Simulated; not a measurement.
**CdS (Hawleyite): what the settings do to the optical spectrum**

Settings are changed, step by step, from a base run on CdS (Hawleyite).

Program: an electronic-structure code. Level of theory: DFT, PBE, plane-wave PAW, default files, scalar-relativistic, independent-particle optical response without local fields. Results are calculated unless marked as measured.

## 1. The structure

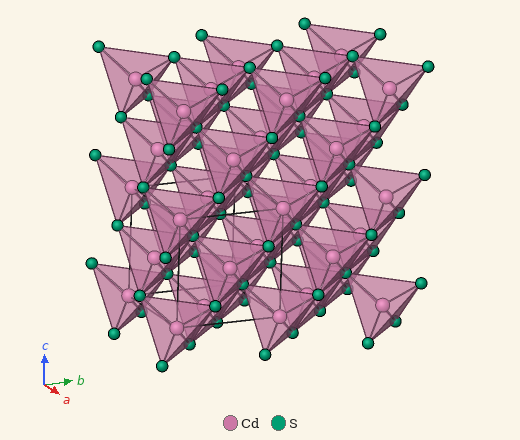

Start, viewed slightly off an axis; cadmium pink, sulfur teal. 1×2×2 cells are drawn. This picture shows the conventional cell, with its axes. Some periodic images of atoms are drawn too.

## 2. Spectrum

The spectrum is a sum over vertical transitions between filled and empty bands at the fixed density, so many empty bands are needed.

input.yaml reads:

```yaml
crystal:
  lattice:
    - [0.0, 2.9165, 2.9165]
    - [2.9165, 0.0, 2.9165]
    - [2.9165, 2.9165, 0.0]
  atoms:
    - { symbol: Cd, position: [0.0, 0.0, 0.0] }
    - { symbol: S, position: [0.75, 0.75, 0.75] }
kpoints:
  mp_grid: { grid: [7, 7, 7] }
scf:
  occupations: { method: fixed }
hamiltonian:
  xc: pbe
  pseudopotentials: { kind: paw }
output:
  optics:
    e_range: [0, 14]
    de: 0.05
    sigma: 0.1
    nscf_kmesh: { grid: [8, 8, 8] }
    bands: { spectra_wanted_up_to: 14 }
```

Launch:

```console
dft run input.yaml --threads 4 --pin off --max-ram 8192MiB --backend cpu --events-out ev --progress --plain --runs-dir out
```

Numbers of over 12 decimals in the logs are rounded to 6 here.

The log of the run:

```text
[...]
Crystal: 2 atoms, lattice volume = 49.615 Å³
Basis set: ecut = 420 eV, 941 PW (Γ)
Bands: 17, of which v1, the nominal top of the filled ones, is band 13 counted from 1 (12 counted from 0)
[...]
Space group: F-43m (ITA 216), of the structure as read, at distance tolerance 3.7e-5 Å
k-points: 20 of 343 (time reversal used)
[...]
preconditioner: auto → none  [insulator: Δε(μ)=1.140 eV  Ē_g=12.373 eV  n_scr=14 (ndim 8)  ℏωp=22.4 eV  f_vac=0.128  ε∞_Penn≈4.3]
[...]
SCF 1 converged in 8 iterations: F = -9157.807305 eV  dr2 = 3.29e-13
[...]
SCF converged after 8 iterations
Free energy (F): -9157.807305 eV
[...]
Fermi energy:    6.910637 eV
[...]
(head of the table of spectra)
# eps_inf(xx yy zz) = 6.509118 6.509118 6.509118
# eps_inf_bands = all
# eps_inf_summed_bands(xx yy zz) = 6.360844 6.360844 6.360844
# eps_inf_completed(xx yy zz) = 6.509118 6.509118 6.509118
# k_sum = mesh_cells
# eps2_relative_error = 0.0015
# eps_inf_relative_error = 0.0038
# f_sum_n_eff(xx yy zz) = 10.665854 10.665854 10.665854 of n_electrons = 26.000000
# f_sum_n_eff_momentum_only(xx yy zz) = 9.911916 9.911916 9.911916
# n_bands = 29
# n_bands_set_by = photon_energy
# valid_up_to_ev = 22.953076
# evaluated_top_ev = 126.950000
# all_electron_strengths = true
# band_completion = completed
# lanczos_steps = 8
# wanted_up_to_ev = 14.000000
# change_inside_cells = 0.0009 (estimated)
```

Run time: 18 s. Hardware: 4 threads of AMD EPYC (Zen 3), shared host; peak memory 0.64 GiB.

Numbers from this step:

- electronic dielectric constant ε∞, mean over x, y and z (by symmetry where fewer were run): 6.509
- absorption onset, first axis (α over 10⁴ cm⁻¹, or the direct gap if that lies higher): 1.187 eV
- main peak of Im epsilon, first axis: 5.722 eV
- photocurrent from vertical transitions in a film 500 nm thick on a perfect mirror (two passes), AM1.5G, no front reflection, all carriers collected: 40.06 mA/cm²
- least direct gap on the mesh: 1.145 eV
- bands summed: 29
- spectra valid up to: 22.95 eV
- program's estimate of the k-sum error in Im epsilon: 0.15 %
- electrons in the f-sum: 10.67

The Im ε, any direction has structure finer than the step of the table below, so its rows give means over 1 eV, whole bins alone (the curve runs from 0 to 14 eV). Peaks (eV: height): 3.9: 5.76, 5.7: 10.3, 7.0: 9.06, 7.7: 8.52.

Table of Im ε, any direction by photon energy; means over each step:

| photon energy (eV) | Im ε, any direction |
| --- | --- |
| 1 | 0.326 |
| 2 | 1.56 |
| 3 | 2.32 |
| 4 | 4.88 |
| 5 | 4.77 |
| 6 | 8.62 |
| 7 | 7.10 |
| 8 | 6.30 |
| 9 | 2.60 |
| 10 | 1.69 |
| 11 | 1.70 |
| 12 | 1.34 |
| 13 | 0.941 |

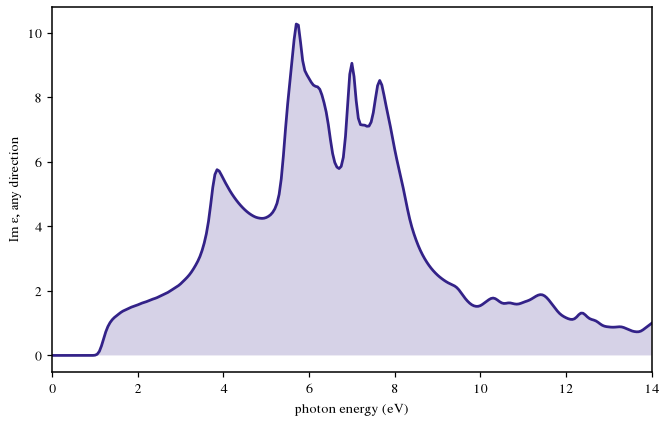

Im ε, any direction against photon energy.

## 3. Scissors of 0.4 eV

A scissors shift moves all empty bands up rigidly, as a cheap stand-in for the quasiparticle correction.

input.yaml: that of step 2 with these lines changed.

```diff
@@ -20,2 +20,3 @@
     sigma: 0.1
+    scissors: 0.4
     nscf_kmesh: { grid: [8, 8, 8] }
```

The log of the run:

```text
[...]
Crystal: 2 atoms, lattice volume = 49.615 Å³
Basis set: ecut = 420 eV, 941 PW (Γ)
Bands: 17, of which v1, the nominal top of the filled ones, is band 13 counted from 1 (12 counted from 0)
[...]
k-points: 20 of 343 (time reversal used)
[...]
SCF 1 converged in 8 iterations: F = -9157.807305 eV  dr2 = 3.29e-13
[...]
SCF converged after 8 iterations
Free energy (F): -9157.807305 eV
[...]
Fermi energy:    6.910637 eV
[...]
(head of the table of spectra)
# eps_inf(xx yy zz) = 6.071236 6.071236 6.071236
# eps_inf_bands = all
# eps_inf_summed_bands(xx yy zz) = 5.924363 5.924363 5.924363
# eps_inf_completed(xx yy zz) = 6.071236 6.071236 6.071236
# k_sum = mesh_cells
# eps2_relative_error = 0.0015
# eps_inf_relative_error = 0.0038
# f_sum_n_eff(xx yy zz) = 10.665854 10.665854 10.665854 of n_electrons = 26.000000
# f_sum_n_eff_momentum_only(xx yy zz) = 9.911916 9.911916 9.911916
# n_bands = 29
# n_bands_set_by = photon_energy
# valid_up_to_ev = 23.353076
# evaluated_top_ev = 127.350000
# all_electron_strengths = true
# band_completion = completed
# lanczos_steps = 8
# wanted_up_to_ev = 14.000000
# change_inside_cells = 0.0008 (estimated)
```

Elapsed: 26 s, on 4 threads; peak memory 0.64 GiB; 65 s of CPU time.

Read-outs, printed or worked out from the files:

* electronic dielectric constant ε∞, mean over x, y and z (by symmetry where fewer were run): 6.071
* absorption onset, first axis (α over 10⁴ cm⁻¹, or the direct gap if that lies higher): 1.561 eV
* main peak of Im epsilon, first axis: 6.122 eV
* photocurrent from vertical transitions in a film 500 nm thick on a perfect mirror (two passes), AM1.5G, no front reflection, all carriers collected: 26.26 mA/cm²
* least direct gap on the mesh: 1.545 eV
* spectra valid up to: 23.35 eV

The Im ε has structure finer than the step of the table below, so its rows give means over 1 eV, whole bins alone (the curve runs from 0 to 14 eV). Peaks (eV: height): base run 3.9: 5.76, 5.7: 10.3, 7.0: 9.06, 7.7: 8.52; scissors of 0.4 eV 4.2: 5.76, 6.1: 10.3, 7.4: 9.06, 8.1: 8.52.

The runs together. Table of Im ε by photon energy; means over each step:

| photon energy (eV) | base run | scissors of 0.4 eV |
| --- | --- | --- |
| 1 | 0.326 | 0.00538 |
| 2 | 1.56 | 1.19 |
| 3 | 2.32 | 1.92 |
| 4 | 4.88 | 4.04 |
| 5 | 4.77 | 4.53 |
| 6 | 8.62 | 7.64 |
| 7 | 7.10 | 7.36 |
| 8 | 6.30 | 7.37 |
| 9 | 2.60 | 3.55 |
| 10 | 1.69 | 1.89 |
| 11 | 1.70 | 1.66 |
| 12 | 1.34 | 1.58 |
| 13 | 0.941 | 1.08 |

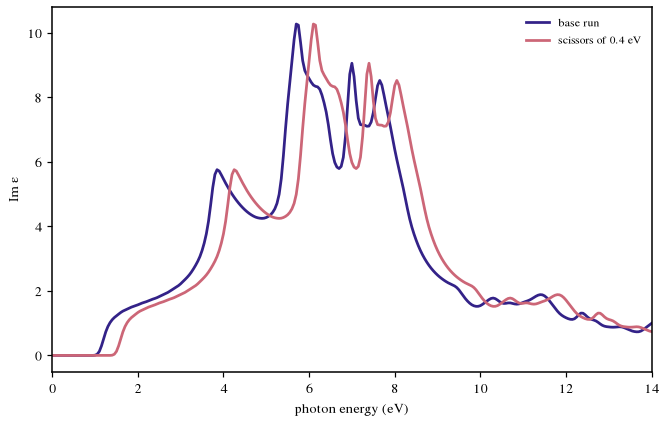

Im ε, plotted against photon energy.

ε∞ goes from 6.51 to 6.07, the least direct gap goes from 1.15 to 1.55 eV, the onset goes from 1.19 to 1.56 eV and the main peak goes from 5.72 to 6.12 eV, at 1.4 times the base run's time.

## 4. Scissors of 0.8 eV

input.yaml: that of step 3 with these lines changed.

```diff
@@ -20,3 +20,3 @@
     sigma: 0.1
-    scissors: 0.4
+    scissors: 0.8
     nscf_kmesh: { grid: [8, 8, 8] }
```

The log of the run:

```text
[...]
Crystal: 2 atoms, lattice volume = 49.615 Å³
Basis set: ecut = 420 eV, 941 PW (Γ)
Bands: 17, of which v1, the nominal top of the filled ones, is band 13 counted from 1 (12 counted from 0)
[...]
k-points: 20 of 343 (time reversal used)
[...]
SCF 1 converged in 8 iterations: F = -9157.807305 eV  dr2 = 3.29e-13
[...]
SCF converged after 8 iterations
Free energy (F): -9157.807305 eV
[...]
Fermi energy:    6.910637 eV
[...]
(head of the table of spectra)
# eps_inf(xx yy zz) = 5.716824 5.716824 5.716824
# eps_inf_bands = all
# eps_inf_summed_bands(xx yy zz) = 5.565236 5.565236 5.565236
# eps_inf_completed(xx yy zz) = 5.716824 5.716824 5.716824
# k_sum = mesh_cells
# eps2_relative_error = 0.0015
# eps_inf_relative_error = 0.0038
# f_sum_n_eff(xx yy zz) = 10.451886 10.451886 10.451886 of n_electrons = 26.000000
# f_sum_n_eff_momentum_only(xx yy zz) = 9.773097 9.773097 9.773097
# n_bands = 28
# n_bands_set_by = photon_energy
# valid_up_to_ev = 22.320001
# evaluated_top_ev = 127.400000
# all_electron_strengths = true
# band_completion = completed
# lanczos_steps = 8
# wanted_up_to_ev = 14.000000
# change_inside_cells = 0.0008 (estimated)
```

It took 28 s on 4 threads; peak memory 0.64 GiB; 65 s of CPU time.

Numbers from this step:

```
electronic dielectric constant ε∞, mean over x, y and z (by symmetry where fewer were run)                                                          : 5.717
absorption onset, first axis (α over 10⁴ cm⁻¹, or the direct gap if that lies higher)                                                               : 1.945 eV
main peak of Im epsilon, first axis                                                                                                                 : 6.522 eV
photocurrent from vertical transitions in a film 500 nm thick on a perfect mirror (two passes), AM1.5G, no front reflection, all carriers collected : 15.35 mA/cm²
least direct gap on the mesh                                                                                                                        : 1.945 eV
bands summed                                                                                                                                        : 28
spectra valid up to                                                                                                                                 : 22.32 eV
electrons in the f-sum                                                                                                                              : 10.45
```

The Im ε has structure finer than the step of the table below, so its rows give means over 1 eV, whole bins alone (the curve runs from 0 to 14 eV). Peaks (eV: height): base run 3.9: 5.76, 5.7: 10.3, 7.0: 9.06, 7.7: 8.52; scissors of 0.8 eV 4.7: 5.76, 6.5: 10.3, 7.8: 9.06, 8.4: 8.52.

The runs together. Im ε against photon energy; means over each step:

| photon energy (eV) | base run | scissors of 0.8 eV |
| --- | --- | --- |
| 1 | 0.326 | 0 |
| 2 | 1.56 | 0.591 |
| 3 | 2.32 | 1.67 |
| 4 | 4.88 | 2.71 |
| 5 | 4.77 | 5.00 |
| 6 | 8.62 | 5.71 |
| 7 | 7.10 | 8.02 |
| 8 | 6.30 | 7.53 |
| 9 | 2.60 | 5.32 |
| 10 | 1.69 | 2.32 |
| 11 | 1.70 | 1.64 |
| 12 | 1.34 | 1.72 |
| 13 | 0.941 | 1.22 |

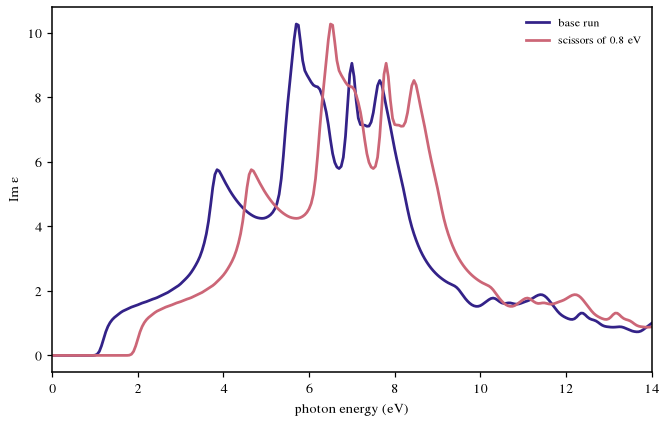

Im ε, plotted against photon energy.

ε∞ goes from 6.51 to 5.72, the least direct gap goes from 1.15 to 1.95 eV, the onset goes from 1.19 to 1.95 eV and the main peak goes from 5.72 to 6.52 eV, at 1.5 times the base run's time.

## 5. Scissors of 1.2 eV

The gap is opened by hand; the transitions move up and the static response falls.

input.yaml: that of step 4 with these lines changed.

```diff
@@ -20,3 +20,3 @@
     sigma: 0.1
-    scissors: 0.8
+    scissors: 1.2
     nscf_kmesh: { grid: [8, 8, 8] }
```

The log of the run:

```text
[...]
Crystal: 2 atoms, lattice volume = 49.615 Å³
Basis set: ecut = 420 eV, 941 PW (Γ)
Bands: 17, of which v1, the nominal top of the filled ones, is band 13 counted from 1 (12 counted from 0)
[...]
k-points: 20 of 343 (time reversal used)
[...]
SCF 1 converged in 8 iterations: F = -9157.807305 eV  dr2 = 3.29e-13
[...]
SCF converged after 8 iterations
Free energy (F): -9157.807305 eV
[...]
Fermi energy:    6.910637 eV
[...]
(head of the table of spectra)
# eps_inf(xx yy zz) = 5.419746 5.419746 5.419746
# eps_inf_bands = all
# eps_inf_summed_bands(xx yy zz) = 5.269582 5.269582 5.269582
# eps_inf_completed(xx yy zz) = 5.419746 5.419746 5.419746
# k_sum = mesh_cells
# eps2_relative_error = 0.0015
# eps_inf_relative_error = 0.0038
# f_sum_n_eff(xx yy zz) = 10.451886 10.451886 10.451886 of n_electrons = 26.000000
# f_sum_n_eff_momentum_only(xx yy zz) = 9.773097 9.773097 9.773097
# n_bands = 28
# n_bands_set_by = photon_energy
# valid_up_to_ev = 22.720001
# evaluated_top_ev = 127.800000
# all_electron_strengths = true
# band_completion = completed
# lanczos_steps = 8
# wanted_up_to_ev = 14.000000
# change_inside_cells = 0.0006 (estimated)
```

Elapsed: 25 s, on 4 threads; peak memory 0.63 GiB.

Numbers from this step:

```
electronic dielectric constant ε∞, mean over x, y and z (by symmetry where fewer were run)                                                          : 5.420
absorption onset, first axis (α over 10⁴ cm⁻¹, or the direct gap if that lies higher)                                                               : 2.345 eV
main peak of Im epsilon, first axis                                                                                                                 : 6.922 eV
photocurrent from vertical transitions in a film 500 nm thick on a perfect mirror (two passes), AM1.5G, no front reflection, all carriers collected : 8.062 mA/cm²
least direct gap on the mesh                                                                                                                        : 2.345 eV
spectra valid up to                                                                                                                                 : 22.72 eV
```

The Im ε has structure finer than the step of the table below, so its rows give means over 1 eV, whole bins alone (the curve runs from 0 to 14 eV). Peaks (eV: height): base run 3.9: 5.76, 5.7: 10.3, 7.0: 9.06, 7.7: 8.52; scissors of 1.2 eV 5.0: 5.76, 6.9: 10.3, 8.2: 9.06, 8.8: 8.52.

The runs together. Table of Im ε by photon energy; means over each step:

| photon energy (eV) | base run | scissors of 1.2 eV |
| --- | --- | --- |
| 1 | 0.326 | 0 |
| 2 | 1.56 | 0.108 |
| 3 | 2.32 | 1.42 |
| 4 | 4.88 | 2.09 |
| 5 | 4.77 | 4.54 |
| 6 | 8.62 | 4.44 |
| 7 | 7.10 | 8.38 |
| 8 | 6.30 | 7.16 |
| 9 | 2.60 | 6.94 |
| 10 | 1.69 | 2.97 |
| 11 | 1.70 | 1.77 |
| 12 | 1.34 | 1.67 |
| 13 | 0.941 | 1.46 |

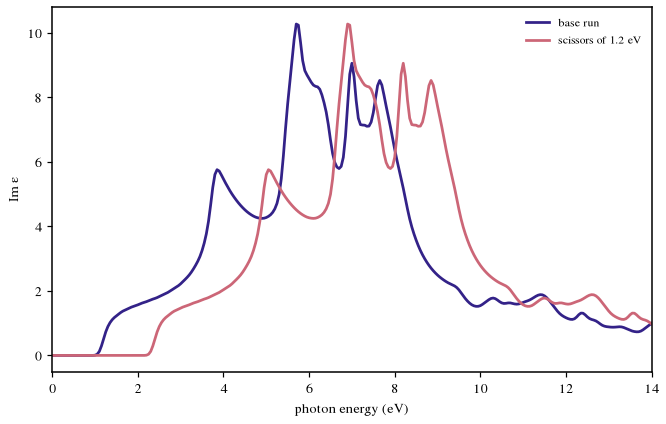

Im ε against photon energy.

ε∞ goes from 6.51 to 5.42, the least direct gap goes from 1.15 to 2.35 eV, the onset goes from 1.19 to 2.35 eV and the main peak goes from 5.72 to 6.92 eV, at 1.4 times the base run's time.

## 6. Scissors of 1.6 eV

input.yaml: that of step 5 with these lines changed.

```diff
@@ -20,3 +20,3 @@
     sigma: 0.1
-    scissors: 1.2
+    scissors: 1.6
     nscf_kmesh: { grid: [8, 8, 8] }
```

The log of the run:

```text
[...]
Crystal: 2 atoms, lattice volume = 49.615 Å³
Basis set: ecut = 420 eV, 941 PW (Γ)
Bands: 17, of which v1, the nominal top of the filled ones, is band 13 counted from 1 (12 counted from 0)
[...]
k-points: 20 of 343 (time reversal used)
[...]
SCF 1 converged in 8 iterations: F = -9157.807305 eV  dr2 = 3.29e-13
[...]
SCF converged after 8 iterations
Free energy (F): -9157.807305 eV
[...]
Fermi energy:    6.910637 eV
[...]
(head of the table of spectra)
# eps_inf(xx yy zz) = 5.164681 5.164681 5.164681
# eps_inf_bands = all
# eps_inf_summed_bands(xx yy zz) = 5.009919 5.009919 5.009919
# eps_inf_completed(xx yy zz) = 5.164681 5.164681 5.164681
# k_sum = mesh_cells
# eps2_relative_error = 0.0015
# eps_inf_relative_error = 0.0038
# f_sum_n_eff(xx yy zz) = 10.235733 10.235733 10.235733 of n_electrons = 26.000000
# f_sum_n_eff_momentum_only(xx yy zz) = 9.621495 9.621495 9.621495
# n_bands = 27
# n_bands_set_by = photon_energy
# valid_up_to_ev = 21.013234
# evaluated_top_ev = 126.800000
# all_electron_strengths = true
# band_completion = completed
# lanczos_steps = 8
# wanted_up_to_ev = 14.000000
# change_inside_cells = 0.0004 (estimated)
```

The job ended after 26 s (4 threads; peak memory 0.63 GiB).

Numbers from this step:

```
electronic dielectric constant ε∞, mean over x, y and z (by symmetry where fewer were run)                                                          : 5.165
absorption onset, first axis (α over 10⁴ cm⁻¹, or the direct gap if that lies higher)                                                               : 2.745 eV
main peak of Im epsilon, first axis                                                                                                                 : 7.322 eV
photocurrent from vertical transitions in a film 500 nm thick on a perfect mirror (two passes), AM1.5G, no front reflection, all carriers collected : 3.480 mA/cm²
least direct gap on the mesh                                                                                                                        : 2.745 eV
bands summed                                                                                                                                        : 27
spectra valid up to                                                                                                                                 : 21.01 eV
electrons in the f-sum                                                                                                                              : 10.24
```

The Im ε has structure finer than the step of the table below, so its rows give means over 0.5 eV, whole bins alone (the curve runs from 0 to 14 eV). Peaks (eV: height): base run 3.85: 5.76, 5.70: 10.3, 7.00: 9.06, 7.65: 8.52; scissors of 1.6 eV 5.45: 5.76, 7.30: 10.3, 8.60: 9.06, 9.25: 8.52.

The runs together. Im ε against photon energy; means over each step:

| photon energy (eV) | base run | scissors of 1.6 eV |
| --- | --- | --- |
| 0.5 | 0 | 0 |
| 1.0 | 0.135 | 0 |
| 1.5 | 1.19 | 0 |
| 2.0 | 1.57 | 0 |
| 2.5 | 1.83 | 0.0317 |
| 3.0 | 2.25 | 1.01 |
| 3.5 | 3.47 | 1.52 |
| 4.0 | 5.39 | 1.78 |
| 4.5 | 4.54 | 2.14 |
| 5.0 | 4.35 | 3.03 |
| 5.5 | 7.66 | 5.32 |
| 6.0 | 8.77 | 4.68 |
| 6.5 | 6.82 | 4.30 |
| 7.0 | 7.60 | 6.55 |
| 7.5 | 7.69 | 9.14 |
| 8.0 | 6.43 | 7.32 |
| 8.5 | 3.67 | 7.33 |
| 9.0 | 2.52 | 7.47 |
| 9.5 | 1.99 | 7.07 |
| 10.0 | 1.60 | 4.11 |
| 10.5 | 1.67 | 2.66 |
| 11.0 | 1.66 | 2.11 |
| 11.5 | 1.76 | 1.59 |
| 12.0 | 1.21 | 1.69 |
| 12.5 | 1.19 | 1.63 |
| 13.0 | 0.906 | 1.80 |
| 13.5 | 0.795 | 1.29 |

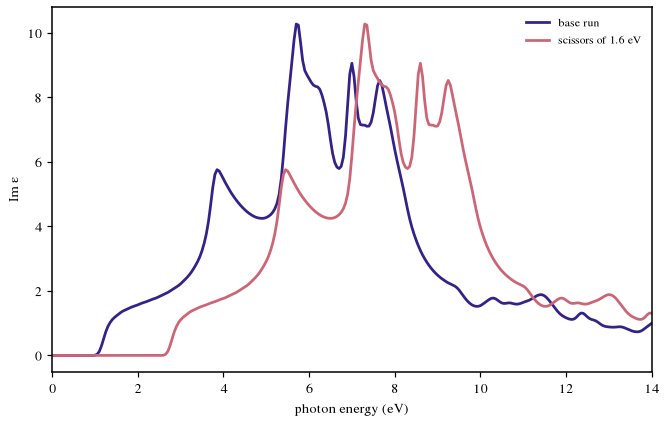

Im ε, plotted against photon energy.

ε∞ goes from 6.51 to 5.16, the least direct gap goes from 1.15 to 2.75 eV, the onset goes from 1.19 to 2.75 eV and the main peak goes from 5.72 to 7.32 eV, at 1.4 times the base run's time.

[end of part 1 of 2]

[Logs are printed without paths, hosts, clocks, repeated set-up lines and the standing remarks that a program may print on its own settings, such as how far it seeks lower states.]

[Hosts, paths, dates, database ids (printed as entryN), source tags and the programs' standing remarks are cut or masked in the printed files.]
